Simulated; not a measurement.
# Run report: PbS, single-point calculation

The run: single-point calculation of PbS (Fm-3m, 2 atoms in the cell). Method and program: DFT LDA, scalar-relativistic, plane waves, PAW, no spin polarisation.

The structure derives from an entry of the Crystallography Open Database.

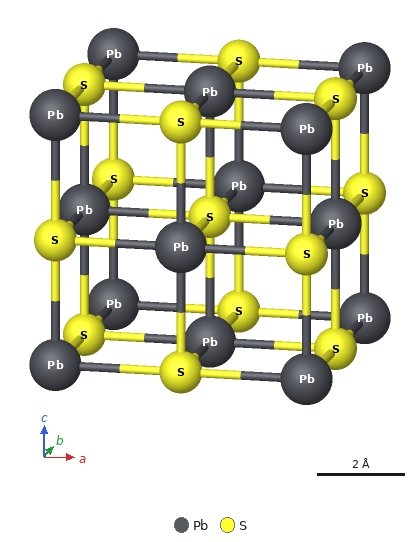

**Figure 1.** The structure as given in the input (ball-and-stick view of the cell 4 times as large as that of the calculation, set on its symmetry axes, seen slightly off an axis).

**The input**
```yaml
crystal:
  lattice:
    - [0.0, 2.96575, 2.96575]
    - [2.96575, 0.0, 2.96575]
    - [2.96575, 2.96575, 0.0]
  atoms:
    - { symbol: Pb, position: [0.0, 0.0, 0.0] }
    - { symbol: S, position: [0.5, 0.5, 0.5] }
basis:
  ecutwfc: 420
kpoints:
  mp_grid: { grid: [6, 6, 6] }
hamiltonian:
  xc: lda
scf:
  occupations: { method: gaussian, width: 0.1 }
output:
  forces: true
  stress: true
  eigenvalues: true
```

Launch command:
```bash
dft run input.yaml --threads 1 --pin off --max-ram 3072MiB --backend cpu --events-out ev --progress --plain --runs-dir out
```

**The program's output**
```
Engine: dft, x86_64-unknown-linux-gnu
Pseudopotentials: kind: paw
Pseudopotential: Pb, paw, valence charge 14, recommended cutoff 420 eV (normal), Pb.paw
Pseudopotential: S, paw, valence charge 6, recommended cutoff 420 eV (normal), S.paw
Functional definition: SPW92
  exchange = slater_x
  correlation = pw_c
Crystal: 2 atoms, lattice volume = 52.172 Å³
Basis set: ecut = 420 eV, 965 PW (Γ)
Bands: 14, of which v1, the nominal top of the filled ones, is band 10 counted from 1 (9 counted from 0)
Symmetry: 48 space group operations
Space group: Fm-3m (ITA 225), of the structure as read, at distance tolerance 3.7e-5 Å
k-points: 16 of 216
Non-local potential: Pb, projectors of the file, l = 0: 2, l = 1: 2, l = 2: 2, l = 3: 2
Non-local potential: S, projectors of the file, l = 0: 2, l = 1: 2, l = 2: 2
PAW form: soft (Blöchl's): semilocal exchange-correlation on the pseudo side does not see the compensation charge
PAW frozen core: Pb, regenerated for the run's functional, and the local potential with it (the file was generated under x = pbe(κ = 0.804, μ = 0.2195149727645171), c = pbe(β = 0.06672455060314922))
PAW frozen core: S, regenerated for the run's functional, and the local potential with it (the file was generated under x = pbe(κ = 0.804, μ = 0.2195149727645171), c = pbe(β = 0.06672455060314922))
PAW one-centre angular grid: Pb, 590 points (default); XC on 64 Gauss nodes
PAW one-centre angular grid: S, 110 points (default); XC on 64 Gauss nodes
Initial density: superposition of atomic densities (neutral atoms: chi_scale 0, normalization atom), corrected by the library's trained network
Initial wavefunctions: pseudopotential atomic-orbital guess
Functional: x = slater, c = lda
SCF iter   1: F=—  HF=-12472.947462 eV  |F-HF|=—  |Δ(HF+E_count)|=         —  Δρ=5.73e-3  dr2=2.44e-2  ethr=1.77e-3  ⟨swp⟩=5.5  Hψ=1252  notcnv=0
preconditioner: auto → none  [insulator: Δε(μ)=0.166 eV  Ē_g=15.294 eV  σ=0.100 eV  W_gap=0.76  n_scr=14 (ndim 8)  ℏωp=23.0 eV  f_vac=0.000  D(μ)=0.21/eV (n_scr^D=0)  ε∞_Penn≈3.3]
SCF iter   2: F=—  HF=-12472.939955 eV  |F-HF|=—  |Δ(HF+E_count)|=   7.51e-3  Δρ=2.62e-3  dr2=5.64e-3  ethr=1.22e-4  ⟨swp⟩=1.0  Hψ=352  notcnv=0
SCF iter   3: F=—  HF=-12472.938296 eV  |F-HF|=—  |Δ(HF+E_count)|=   1.66e-3  Δρ=2.90e-4  dr2=5.23e-5  ethr=2.82e-5  ⟨swp⟩=1.8  Hψ=244  notcnv=0
SCF iter   4: F=—  HF=-12472.938282 eV  |F-HF|=—  |Δ(HF+E_count)|=   1.37e-5  Δρ=5.33e-5  dr2=9.94e-7  ethr=2.62e-7  ⟨swp⟩=2.7  Hψ=369  notcnv=0
SCF iter   5: F=—  HF=-12472.938282 eV  |F-HF|=—  |Δ(HF+E_count)|=   1.90e-7  Δρ=1.69e-5  dr2=1.47e-7  ethr=4.97e-9  ⟨swp⟩=2.0  Hψ=384  notcnv=0
SCF iter   6: F=-12472.938282 eV  HF=-12472.938282 eV  |F-HF|=5.95e-10  |Δ(HF+E_count)|=   4.25e-8  Δρ=2.36e-6  dr2=1.95e-9  ethr=5.00e-10  ⟨swp⟩=5.7  Hψ=1143  notcnv=0
SCF 1 converged in 6 iterations: F = -12472.938282 eV  dr2 = 1.95e-9
  greatest PAW one-centre occupation: 0.982 electrons in one spin orbital (limit 2), on the Pb atom at site 0 (counted from 0), in its partial waves of l = 2
```

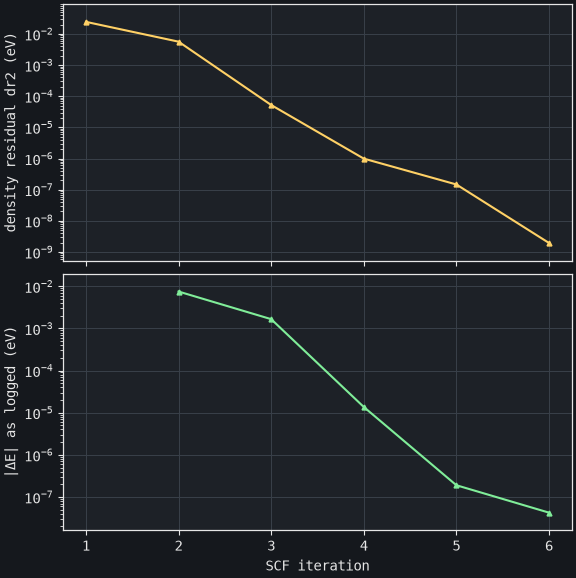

**Figure 2.** Convergence of the self-consistent field: density residual dr2 and size of the energy change against the SCF iteration. The residual falls at every step.

```
SCF converged after 6 iterations
Free energy (F): -12472.938282 eV
Harris-Foulkes:  -12472.938282 eV  (|F-HF|=5.95e-10)
Internal energy: -12472.937741 eV  (E = F + TS)
E sigma→0 (E₀):  -12472.938011 eV
Entropy (-TS):   -0.000541 eV (-0.271 meV/atom)
Fermi energy:    8.227874 eV
--- Per-component energies (eV) ---
  E_band       = -60.766868
  E_kinetic    = 393.909034
  E_local      = -1226.223857  (includes V_loc(G=0)·N_el)
  E_nonlocal   = 383.619439
  E_hartree    = 473.731079
  E_xc         = -315.713233
  E_vxc        = -221.505261  (∫ρ·V_xc dr)
  E_paw        = -10668.979333  (= ΣΔE_a)
  E_vpaw       = -338.029352  (= ΣTr[D̂ρ^β])
  E_aug_tail   = 0.000049  (compensation charges beyond the density's cutoff)
  E_ewald      = -1513.356403
  E_core_change = 0.075484  (= ΣΔE_core)
  E_smearing   = -0.000541  (= −TS)
  E_closure    = 0.000000  (closes the sum)
  Σ components = -12472.938282   (vs F -12472.938282, Δ=0.00e0)
--- Forces (eV/Å), atoms counted from 1 ---
  atom   1  Pb     0.00000000     0.00000000     0.00000000
  atom   2  S      0.00000000     0.00000000     0.00000000
  max |Σ_I F_I| component: 5.55e-30 eV/Å
--- Stress (GPa, compression-positive) ---
       -2.638329       0.000000      -0.000000
       -0.000000      -2.638329      -0.000000
        0.000000      -0.000000      -2.638329
  P = ⅓ Tr σ = -2.6383 GPa (-26.383 kbar)
--- Band table (eV; the first three rows and the last of 16) ---
  k-point 0: bands = ["-8.5975", "-8.5975", "-8.5975", "-8.5893", "-8.5893", "-5.4495", "2.0020", "5.9783", "5.9783", "5.9783", "13.2015", "13.2015", "13.2015", "14.7629"]
  k-point 1: bands = ["-8.5993", "-8.5993", "-8.5964", "-8.5836", "-8.5836", "-5.2103", "1.2630", "6.0540", "6.0540", "6.5051", "11.4113", "12.0228", "12.0228", "14.6688"]
  k-point 2: bands = ["-8.6144", "-8.6144", "-8.5950", "-8.5606", "-8.5606", "-4.5982", "-0.0860", "6.2513", "6.2513", "7.3594", "9.4803", "10.5656", "10.5656", "15.3477"]
  k-point 15: bands = ["-8.7149", "-8.6028", "-8.5798", "-8.5579", "-8.5345", "-3.6895", "0.2198", "3.2591", "4.1357", "6.3228", "11.1752", "12.2815", "13.1272", "14.8779"]
```

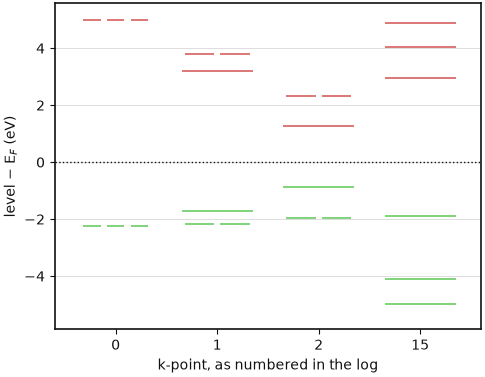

**Figure 3.** Kohn–Sham levels near the Fermi level (dotted) at the few k-points that the log prints; levels within 0.02 eV of each other stand side by side. Among these points the highest filled and lowest empty levels are 2.12 eV apart; the gap on the full mesh, 0.23 eV, has an edge at a point that isn't printed.

**Results in brief**

```tsv
quantity	value
outcome	converged
space group (tolerance 0.01 Å)	Fm-3m (225)
electrons treated	20
free energy	−12472.9383 eV
Fermi energy	8.228 eV
gap on the k-point mesh	0.23 eV
pressure	−2.64 GPa
largest force (length of the vector)	under 0.001 eV/Å
hardware	1 thread of Intel Xeon @ 2.50GHz (Skylake/Cascade Lake), 189 GiB of memory available, shared host
wall time	3 s
peak memory	0.3 GiB
```

**Notes**

Spin–orbit coupling is left out, which matters for Pb.
